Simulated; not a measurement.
# CSO: does the functional matter for S of holes?

CSO, trigonal, space group R3m (No. 160); a = 6.499 Å and c = 5.983 Å. The same cell, computed in the unnamed code with PBEsol and LDA; rigid bands, constant relaxation time.

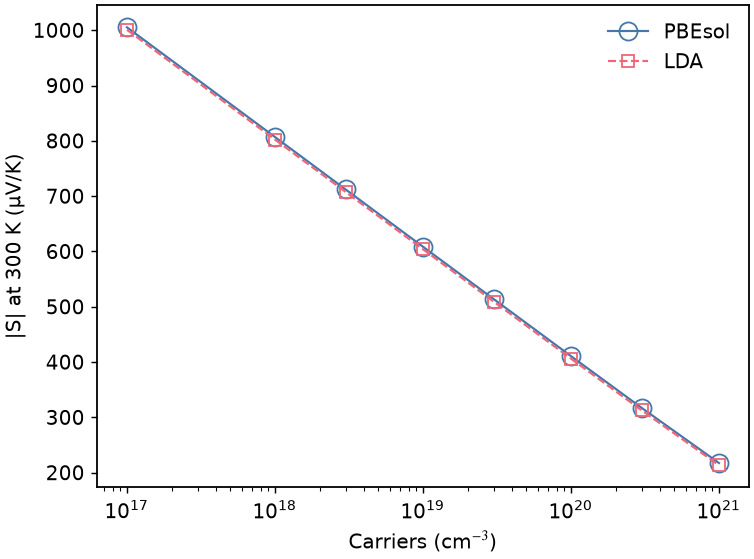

```
functional  gap (eV)  |S| at 10²⁰ cm⁻³ (µV/K)
    PBEsol      4.84                      411
       LDA      4.72                      406
```

At 10²⁰ cm⁻³ the functionals agree on |S| of holes to within 6 µV/K. A crystal with so wide a gap can hardly be doped like this; the curves show what its bands alone would give. Whether CSO takes this structure at room conditions isn't tested here.

Wall times in the study that this comes from, which may hold more runs than are used here (unnamed code, CSO, 3 atoms, k-mesh 6×6×6, cutoff 420 eV), all on 2 threads of Arm Neoverse V2, shared host:

| run | level | dense mesh | runs | wall time |
| --- | --- | --- | --- | --- |
| SCF | PBEsol | – | 1 | 1.4 s |
| cell relaxation | PBEsol | – | 3 | 6.2 to 19 s each |
| SCF, dense-mesh levels and bands, from a saved state | PBEsol | 18×18×18 | 1 | 20 s |
| SCF and states at listed k-points, from a saved state | PBEsol | – | 3 | 2.3 to 6.8 s each |
| SCF | LDA | – | 1 | 1.7 s |
| SCF, dense-mesh levels and bands, from a saved state | LDA | 18×18×18 | 1 | 20 s |
| SCF and states at listed k-points, from a saved state | LDA | – | 3 | 2.2 to 6.7 s each |
